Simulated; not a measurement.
# Te_O in SrO (Fm-3m), charge −1, part 2 of 2

How does the lattice of SrO (Fm-3m) respond to Te_O at charge −1, and which states lie at the filling edge? The model is a cell of 24 host atoms with 1 O taken out and 1 Te put in.

Plane-wave PAW DFT, r2SCAN; relaxation and single points of a defect supercell at fixed charge in a uniform background.

So far: Set-up; Relaxing the atoms, r2SCAN.

**2. Relaxing the atoms, r2SCAN (continued)**

Level of this step: plane-wave PAW DFT, r2SCAN; relaxation of all atoms of a defect supercell at fixed charge in a uniform background; PAW set soft_1.

Step by step:

| step | energy less that of the first step (eV) | largest force component (eV/Å) |
| --- | --- | --- |
| 1 | 0.0000 | 6.8608 |
| 2 | -4.1964 | 1.4896 |
| 3 | -4.9129 | 0.5055 |
| 4 | -4.9927 | 0.1446 |
| 5 | -5.0046 | 0.0201 |
| 6 | -5.0049 | 0.0066 |

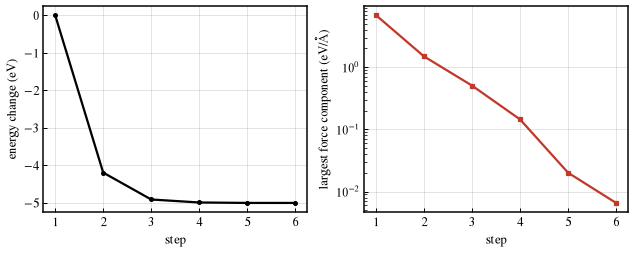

Energy and largest force along the relaxation.

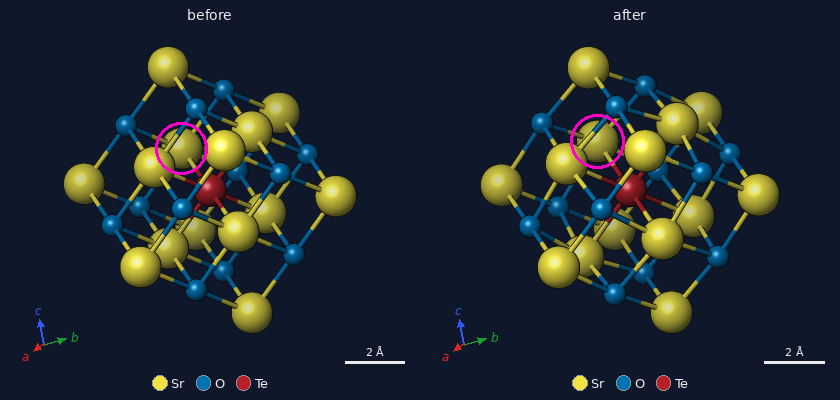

Before and after: the atoms that start within 5 Å of the centre. Sr5, which moves most, is ringed if it is among them.

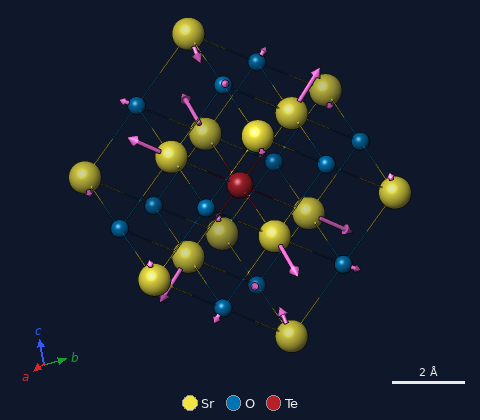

Displacements in the relaxation from the typed sites near the centre, exaggerated, the mean shift taken out; the longest in the cell stands for 0.30 Å.

The atoms that moved most (Å, from the sites as typed, ahead of the random displacement, the mean shift of all atoms taken out):

| atom | dx | dy | dz | length |
| --- | --- | --- | --- | --- |
| Sr5 | 0.038 | 0.039 | -0.290 | 0.295 |
| Sr21 | -0.038 | -0.039 | 0.290 | 0.295 |
| Sr9 | 0.009 | -0.263 | 0.039 | 0.266 |
| Sr17 | -0.009 | 0.262 | -0.039 | 0.265 |
| Sr15 | -0.262 | 0.009 | 0.039 | 0.265 |
| Sr11 | 0.261 | -0.009 | -0.039 | 0.265 |
| O4 | -0.128 | -0.128 | 0.151 | 0.236 |
| O2 | 0.128 | 0.128 | -0.151 | 0.236 |

Final coordinates:

```xyz
24
Lattice="0.0000 5.1603 5.1603 5.1603 0.0000 5.1603 7.7404 7.7404 0.0000" Properties=species:S:1:pos:R:3 pbc="T T T"
Sr    2.5278    2.5322    2.6770
O     0.1307    0.1356   -0.1532
Sr    5.2000    5.2038    2.5593
O     2.4550    2.4593    0.1494
Sr    7.7818    7.7871    2.2883
O     5.1631    5.1677   -0.0018
Sr    5.1077    2.6431    5.1583
O     2.6452   -0.0115    2.5451
Sr    7.7525    4.9052    5.1978
O     5.1011    2.6068    2.6114
Sr   10.5849    7.7388    5.1196
O     7.7435    5.1677    2.5781
Sr    2.6383    5.1121    5.1585
O    -0.0158    2.6501    2.5443
Sr    4.9014    7.7571    5.1971
O     2.6019    5.1054    2.6122
Sr    7.7341   10.5903    5.1190
O     5.1630    7.7482    2.5783
Sr    5.2186    5.2235    7.6398
O     2.6073    2.6115    5.1959
Sr    7.7050    7.7088    8.0282
O     5.1387    5.1438    5.1209
Sr   10.2870   10.2923    7.7575
Te    7.7431    7.7477    5.1582
```

The largest force component ends at 0.0066 eV/Å, within the tolerance of 0.01 eV/Å. The energy fell by 5.00 eV, counted from the randomly displaced start.

Neighbours of Te24 at the end:

| atom | distance (Å) |
| --- | --- |
| Sr15 | 2.842 |
| Sr11 | 2.842 |
| Sr9 | 2.843 |
| Sr17 | 2.843 |
| Sr5 | 2.870 |
| Sr21 | 2.871 |
| O18 | 3.649 |
| O12 | 3.649 |
| O6 | 3.649 |
| O22 | 3.683 |
| O20 | 3.683 |

**3. Single point on the relaxed structure**

The relaxed structure is kept and the sampling changed to a 2×2×2 shifted mesh. This run also reports how far each state near the gap is spread, and the spin density at the nuclei.

The sampling is now a 2×2×2 shifted mesh.

Input file qm1_M1.point/input.yaml:

```yaml
crystal:
  checkpoint: "../qm1_M1.relax.run"
  host: checkpoint
total_charge: -1
basis:
  ecutwfc: 500
  xc_grid: 2
hamiltonian:
  xc: r2scan
  pseudopotentials: { kind: paw, paw: { folder: soft_1 } }
kpoints:
  mp_grid: { grid: [2, 2, 2], shift: [0.5, 0.5, 0.5] }
magnetization:
  spin_polarized: true
  initial_magnetization: 1
  spin_locking: { lock_magnetization: hard }
scf:
  occupations: { method: fermi_dirac, width: 0.01 }
  max_iter: 100
output:
  forces: true
  eigenvalues: true
  charged_corrections:
    epsilon: 3.86
    static_epsilon: 21.43
    defect_position: [0.5, 0.5, 0.666667]
  eigenstates: { localisation: true }
  populations: true
  efg: {}
  band_densities: [{ bands: [v1, v1] }, { bands: [c1, c1] }]
  write_density: true
  write_potential: true
  volumetric_format: npy
checkpoint:
  read: "../qm1_M1.relax.run"
  write: "../qm1_M1.point.run"
  compress: false
  write_wavefunctions: false
  write_every: 100000
```

Started as:

```
dft run input.yaml --threads 8 --pin off --max-ram 15073MiB --backend cpu --events-out ev --progress --plain --runs-dir out
```

Numbers of over 12 decimals in the logs are rounded to 6 here.

Output:

```text
[...]
crystal.checkpoint: the structure is that of <dir>, a `relax` run, at its step 6: its result, under r2scan at a charge of -1 e; 24 atoms read, 0 with a starting moment; crystal.structure_sha256 for this input is
Sr, Te: output.efg is read without spin–orbit coupling, which moves field gradients at and beside such atoms by some per cent and up to a factor of two; PAW files take it under magnetization.noncollinear and magnetization.spin_orbit
[...]
Crystal: 24 atoms, lattice volume = 412.229 Å³
Basis set: ecut = 500 eV, 10419 PW (Γ), exchange–correlation on 108×108×160 points (8 copies of the dense FFT grid, shifted against one another)
Bands: 126, of which v1, the nominal top of the filled ones, is band 102 counted from 1 (101 counted from 0)
Symmetry: 1 space group operations
[...]
k-points: 4 of 8 (time reversal used)
[...]
Stability of the state it starts from, as read at its close in the collinear treatment: not read, because the mixer in use, unlike msr1, does not test its closes by its own steps (another_mixer); its run was given moments
Starting moments: Σ|m| = 1 μB on 24 of 24 sites; this step starts from the density that it was given
[...]
SCF iter  10: F=-55934.663585 eV  HF=-55934.663585 eV  |F-HF|=9.75e-9  |Δ(HF+E_count)|=  7.93e-10  Δρ=1.57e-6 (↑1.57e-6 ↓1.54e-6)  dr2=2.28e-8  dr2_τ=4.23e-10  dr2_m=1.22e-10  M=1.000 μB ∫|m|=1.095 μB  ethr=2.94e-11  ⟨swp⟩=10.9  Hψ=6971  notcnv=0
SCF 1 converged in 10 iterations: F = -55934.663585 eV  dr2 = 2.28e-8
[...]
this state was not tested for a lower state beside it, because the mixer in use, unlike msr1, does not test its closes by its own steps (another_mixer; see scf.mixing.algorithm and scf.lower_state_search)
SCF converged after 10 iterations
Magnetization: 1.0000 μB (102.0000 up, 101.0000 down)
Absolute magnetization: 1.0919 μB (∫|ρ↑−ρ↓|, with the PAW one-centre terms)
[...]
Per-site moments (μB) at R_I (Å): [(0.014964, 1.040101), (-0.00109935, 1.008494), (0.014755, 1.049356), [... 21 left out ...]
Free energy (F): -55934.663585 eV
[...]
Internal energy: -55934.663526 eV  (E = F + TS)
E sigma→0 (E₀):  -55934.663555 eV
Entropy (-TS):   -0.000059 eV (-0.002 meV/atom)
Fermi energy:    12.368542 (↑ 12.567810, ↓ 10.518534) eV
[...]
--- Forces (eV/Å), atoms counted from 1 ---
  atom   1  Sr     0.04187328     0.04184862    -0.02139032
  atom   2  O     -0.09422055    -0.09387301     0.05370305
  [... 2 atoms left out ...]
  atom   5  Sr     0.01930846     0.01768376     0.11234301
  atom   6  O     -0.00010934     0.00015828    -0.00012650
  [... 2 atoms left out ...]
  atom   9  Sr    -0.14968546    -0.07404592     0.03267371
  [... 1 atom left out ...]
  atom  11  Sr     0.08350767     0.15052904    -0.03398450
  atom  12  O      0.00032142     0.00047252     0.00041709
  [... 2 atoms left out ...]
  atom  15  Sr    -0.08343509    -0.15037593     0.03472154
  [... 1 atom left out ...]
  atom  17  Sr     0.15035934     0.07438796    -0.03254741
  atom  18  O      0.00063761     0.00006553    -0.00019936
  [... 2 atoms left out ...]
  atom  21  Sr    -0.01863522    -0.01676169    -0.11278901
  [... 2 atoms left out ...]
  atom  24  Te     0.00092879     0.00082835     0.00094250
  max |Σ_I F_I| component: 5.15e-3 eV/Å
--- PAW observables at the nuclei: V_zz in 10²¹ V/m², potentials from the cell's mean, atoms counted from 1 ---
  [... 8 lines on atoms farther from the defect left out ...]
  atom   5  Sr V_zz =    -6.423614   η = 0.2073   by run symmetry: allowed
            electrostatic potential = -5512.062067 V   contact ρ = 414137.219083 e/Å³   contact ρ_s (e/Å³): all electrons -0.132956, valence -0.153015
  atom   6  O  V_zz =    +1.042068   η = 0.8165   by run symmetry: allowed
[...]
atom   9  Sr V_zz =    -6.248464   η = 0.2852   by run symmetry: allowed
[...]
atom  11  Sr V_zz =    -6.227457   η = 0.2875   by run symmetry: allowed
[...]
atom  12  O  V_zz =    +1.615056   η = 0.1226   by run symmetry: allowed
[...]
atom  15  Sr V_zz =    -6.231069   η = 0.2873   by run symmetry: allowed
[...]
atom  17  Sr V_zz =    -6.240720   η = 0.2857   by run symmetry: allowed
[...]
atom  18  O  V_zz =    +1.604196   η = 0.1305   by run symmetry: allowed
[...]
atom  21  Sr V_zz =    -6.412200   η = 0.2075   by run symmetry: allowed
[...]
atom  24  Te V_zz =    +5.035351   η = 0.3599   by run symmetry: allowed
[...]
--- Charged-cell corrections in eV (Makov–Payne, q = -1.000 e, ε = 3.860 of the electrons, 21.430 with the ions) ---
[...]
E_corr1          = +0.698536  (monopole, q²α_M/2εL)
  F Makov-Payne    = n/a  (the rows are of the electrons' constant alone; dft place-levels tells what screens the charge)
[...]
--- Band table (eV; the first three rows and the last of 8) ---
[...]
[... further k-points left out ...]
--- Löwdin populations: 24 sites ---
  site symbol       q [e]    m [muB]
     0     Sr      8.3310     0.0030
     1      O      7.4000    -0.0039
  [... 2 atoms left out ...]
     4     Sr      8.3406     0.0029
     5      O      7.3740    -0.0049
  [... 2 atoms left out ...]
     8     Sr      8.3404     0.0032
  [... 1 atom left out ...]
    10     Sr      8.3404     0.0032
    11      O      7.3679    -0.0028
  [... 2 atoms left out ...]
    14     Sr      8.3404     0.0032
  [... 1 atom left out ...]
    16     Sr      8.3404     0.0032
    17      O      7.3680    -0.0028
  [... 2 atoms left out ...]
    20     Sr      8.3406     0.0029
  [... 2 atoms left out ...]
    23     Te     17.2726    -0.0067
  spilling = 0.022328 (of n_electrons = 203.000000)
--- Band densities, each state counted as filled ---
  window                                       electrons  max residual (eV)  cut levels
  bands: [v1, v1]                    1.000000 + 1.000000             4.0e-4           0
  bands: [c1, c1]                    1.000000 + 1.000000             4.0e-4           0
```

Elapsed: 42 s, on 8 threads of Arm Neoverse V1, shared host; peak memory 2.7 GiB; 5.1 min of CPU time.

The column dr2 measures how far the density is from self-consistency, as an energy; F and HF (Harris–Foulkes) agree once it is small.

Under r2SCAN at a 2×2×2 shifted mesh the largest force component on this structure is 0.15 eV/Å, so it isn't at rest in these settings.

From eigenstates.tsv, first k-point; energies on the run's zero. The participation number counts the atoms that a state is spread over, of 24; bands count from 0.

| spin | band | energy (eV) | occupation | participation | largest share on | share |
| --- | --- | --- | --- | --- | --- | --- |
| down | 95 | 8.049 | 1.00 | 7.4 | O12 | 0.19 |
| down | 96 | 8.111 | 1.00 | 8.0 | O12 | 0.18 |
| down | 97 | 8.183 | 1.00 | 7.4 | O12 | 0.18 |
| down | 98 | 8.564 | 1.00 | 5.0 | Te24 | 0.42 |
| down | 99 | 8.684 | 1.00 | 4.1 | Te24 | 0.47 |
| down | 100 | 8.860 | 1.00 | 3.9 | Te24 | 0.45 |
| down | 101 | 12.169 | 0.00 | 20.8 | Sr9 | 0.07 |
| down | 102 | 12.912 | 0.00 | 21.6 | Sr5 | 0.07 |
| down | 103 | 12.921 | 0.00 | 19.3 | Sr9 | 0.08 |
| down | 104 | 13.397 | 0.00 | 20.8 | Sr1 | 0.07 |
| down | 105 | 13.415 | 0.00 | 21.3 | Sr5 | 0.07 |
| up | 96 | 8.105 | 1.00 | 8.1 | O12 | 0.18 |
| up | 97 | 8.183 | 1.00 | 7.4 | O12 | 0.18 |
| up | 98 | 8.540 | 1.00 | 5.4 | Te24 | 0.40 |
| up | 99 | 8.656 | 1.00 | 4.2 | Te24 | 0.46 |
| up | 100 | 8.841 | 1.00 | 4.0 | Te24 | 0.44 |
| up | 101 | 12.015 | 1.00 | 20.5 | Sr9 | 0.07 |
| up | 102 | 12.812 | 0.00 | 19.2 | Sr9 | 0.08 |
| up | 103 | 12.825 | 0.00 | 21.6 | Sr5 | 0.07 |
| up | 104 | 13.304 | 0.00 | 20.8 | Sr1 | 0.07 |
| up | 105 | 13.328 | 0.00 | 21.3 | Sr5 | 0.07 |
| up | 106 | 13.611 | 0.00 | 22.1 | Sr9 | 0.07 |

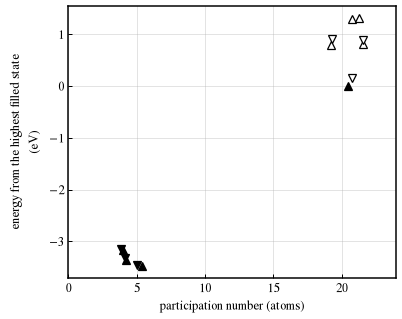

States next to the filling edge at the first k-point: energy against spread. Filled marks are occupied, open marks empty; triangles up and down are the spins.

Valence electrons by atom (Löwdin), nearest atoms first, with the excess over far atoms of the same element, which can also hold differences between inequivalent host sites (the log counts sites from 0):

| atom | distance from the centre (Å) | electrons | excess |
| --- | --- | --- | --- |
| Te24 | 0.01 | 17.273 | - |
| Sr9 | 2.84 | 8.340 | 0.010 |
| Sr15 | 2.84 | 8.340 | 0.010 |
| Sr11 | 2.84 | 8.340 | 0.010 |
| Sr17 | 2.85 | 8.340 | 0.010 |
| Sr21 | 2.87 | 8.341 | 0.010 |
| Sr5 | 2.87 | 8.341 | 0.010 |
| O12 | 3.65 | 7.368 | -0.015 |

The atoms' spheres hold 0.23 of the 1 μB, none over 0.03 μB.

Isotropic hyperfine couplings from the contact spin densities (Fermi contact term with core polarisation, no dipolar part), the largest:

| atom | isotope | distance from the centre (Å) | contact spin density (e/Å³) | A (MHz) |
| --- | --- | --- | --- | --- |
| Te24 | 125Te | 0.01 | -0.670 | 141.2 |
| Sr9 | 87Sr | 2.84 | -0.145 | 4.2 |
| Sr17 | 87Sr | 2.85 | -0.145 | 4.2 |
| Sr15 | 87Sr | 2.84 | -0.145 | 4.2 |
| Sr11 | 87Sr | 2.84 | -0.145 | 4.2 |
| Sr5 | 87Sr | 2.87 | -0.133 | 3.8 |
| Sr21 | 87Sr | 2.87 | -0.133 | 3.8 |
| Sr7 | 87Sr | 5.74 | -0.117 | 3.4 |
| Sr13 | 87Sr | 5.74 | -0.117 | 3.4 |
| Sr3 | 87Sr | 4.43 | -0.116 | 3.3 |

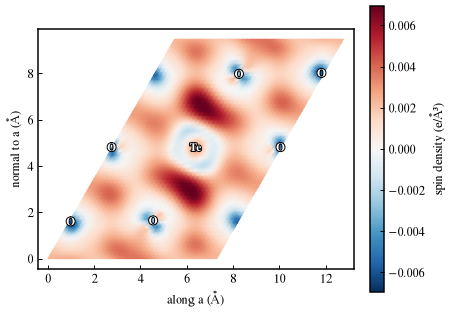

Spin density in the ac plane at fractional y = 0.500, through the centre, with atoms of O and Te within 0.45 Å of it.

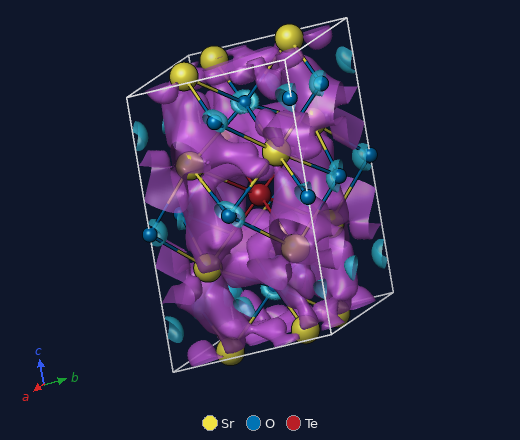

Surfaces of spin density = ±0.0036 e/Å³, which hold about 50 % of the integral of its size. The two colours are the two signs. Bonds to atoms that aren't drawn are left out.

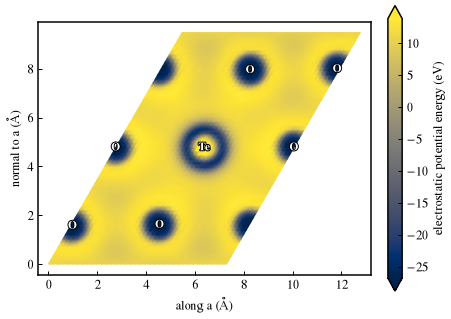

Electrostatic potential energy in the ac plane at fractional y = 0.500, through the centre, with atoms of O and Te within 0.45 Å of it. With pseudopotentials it is smooth inside the atoms' cores, unlike the true potential.

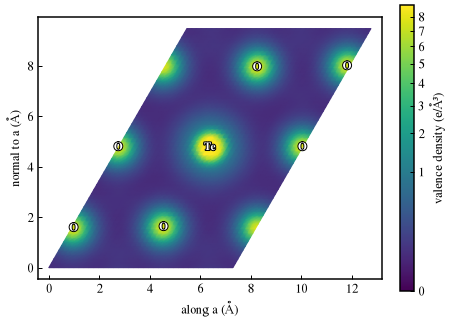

Valence density in the ac plane at fractional y = 0.500, through the centre, with atoms of O and Te within 0.45 Å of it. It is the smooth field of the valence electrons, not physical close to the nuclei. The colour scale is stretched toward low values.

**4. A series in k-mesh**

Input file qm1_M1.s0/input.yaml:

```yaml
crystal:
  checkpoint: "../qm1_M1.relax.run"
  host: checkpoint
total_charge: -1
basis:
  ecutwfc: 500
  xc_grid: 2
hamiltonian:
  xc: r2scan
  pseudopotentials: { kind: paw, paw: { folder: soft_1 } }
kpoints:
  mp_grid: { grid: [1, 1, 1] }
magnetization:
  spin_polarized: true
  initial_magnetization: 1
  spin_locking: { lock_magnetization: hard }
scf:
  occupations: { method: fermi_dirac, width: 0.01 }
  max_iter: 100
output:
  forces: true
  eigenvalues: true
  charged_corrections:
    epsilon: 3.86
    static_epsilon: 21.43
    defect_position: [0.5, 0.5, 0.666667]
checkpoint:
  read: "../qm1_M1.relax.run"
  write: "../qm1_M1.s0.run"
  compress: false
  write_wavefunctions: false
  write_every: 100000
```

Single points on the same structure, on Arm Neoverse V1, shared host:

| setting | threads | energy less the last (eV) | largest force (eV/Å) | SCF cycles | time | peak memory (GiB) |
| --- | --- | --- | --- | --- | --- | --- |
| 1x1x1 Gamma | 8 | 0.2756 | 0.187 | 10 | 7.4 s | 0.96 |
| 1x1x1 quarter point | 8 | -0.0716 | 0.007 | 2 | 5.1 s | 1.1 |
| 1x1x1 zone corner | 8 | 0.1919 | 0.538 | 23 | 11 s | 1.2 |
| 2x2x2 Gamma | 8 | 0.0299 | 0.261 | 16 | 36 s | 2.9 |
| 3x3x3 Gamma | 8 | 0.0000 | 0.146 | 10 | 98 s | 3.4 |

**5. Results**

```yaml
charge: −1
total_moment: 1.00 μB, locked in the input
energy_gained_in_the_first_finished_relaxation_of_this_state_as_set_up: 5.00 eV, from the randomly displaced start
largest_displacement_from_the_ideal_sites: 0.30 Å
neighbours_of_te24: Sr 2.84, Sr 2.84, Sr 2.84, Sr 2.84, Sr 2.87, Sr 2.87 Å
move_of_te24_off_its_site: 0.00 Å
states_at_the_filling_edge: highest filled above lowest empty
```

At charge −1 the cell relaxes by 5.00 eV from its start (a figure that depends in part on that start) in its first finished relaxation; after the last one (r2SCAN) atoms stand up to 0.30 Å from the ideal sites. The energy fell by 5.005 eV from the randomly displaced start; against the sites as typed, Sr5 ends farthest off, by 0.30 Å, once the mean shift is taken out. Under r2SCAN at a 2×2×2 shifted mesh, the highest filled level lies above the lowest empty one, over k-points or spin channels, under a smearing of 0.01 eV. Under r2SCAN the spin or a carrier reads as spread out; as far as it is, those hyperfine couplings shrink as the cell grows and aren't those of a centre alone. Keep in mind: the images are only 7.3 Å apart; r2SCAN makes the gap too small and tends to spread out bound carriers; spin–orbit coupling, which can matter with heavy atoms, is left out; force components of up to 0.15 eV/Å remain in a run at the final settings.

[Logs are printed without paths, hosts, clocks, repeated set-up lines and the standing remarks that a program may print on its own settings, such as how far it seeks lower states.]

[Hosts, paths, dates, database ids (printed as entryN), source tags and the programs' standing remarks are cut or masked in the printed files.]

[A defect's name tells the site on which it was built; relaxed atoms can leave that site.]

[For some hosts the program warned that the k-mesh of the response run may be too coarse for force constants and the static dielectric constant; such warnings are not shown here.]
